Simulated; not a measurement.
# The band structure of PbI₂

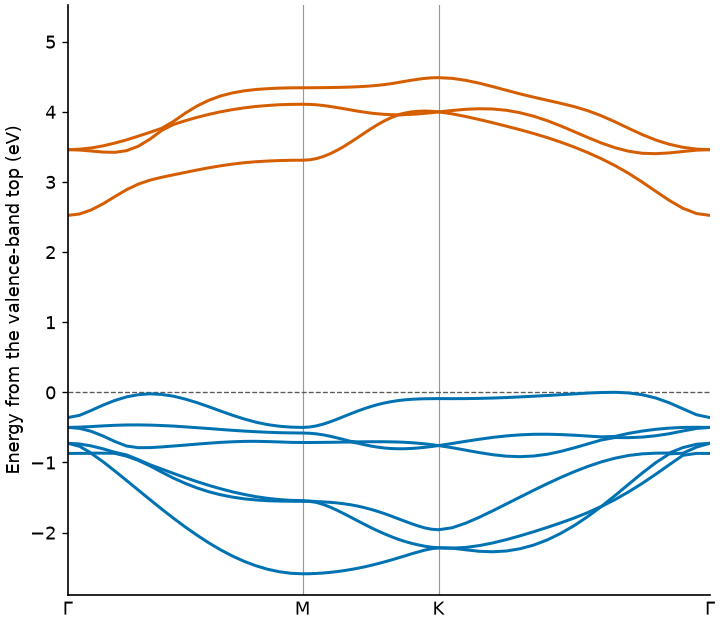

A single layer of PbI₂ with a hexagonal cell, 3.7 Å from its lowest to its highest nuclei; a = 4.668 Å in the plane. These bands were computed with PBE (a plane-wave cutoff of 420 eV and 7 × 7 × 1 k-points). Zero is the top of the valence band.

On the lines shown, the highest filled state is between Γ and K (about 35 % of the way from Γ), the lowest empty one at Γ. The gap between them is 2.52 eV and indirect; the smallest vertical gap is 2.86 eV, between Γ and M (about 10 % of the way from Γ). The top valence bands (6 of them) reach down to −2.6 eV. Gaps from PBE tend to fall short of measured ones, often by a third or more. Spin–orbit coupling is left out.

| point | highest filled (eV) | lowest empty (eV) | difference (eV) |
| --- | --- | --- | --- |
| Γ | −0.36 | 2.52 | 2.88 |
| M | −0.50 | 3.31 | 3.81 |
| K | −0.09 | 4.00 | 4.09 |

Run time: 4 s on 4 threads of Intel Xeon Platinum 8488C (Sapphire Rapids), shared host (SCF and bands, PBE, PbI2, 3 atoms, k-mesh 7×7×1, cutoff 420 eV).
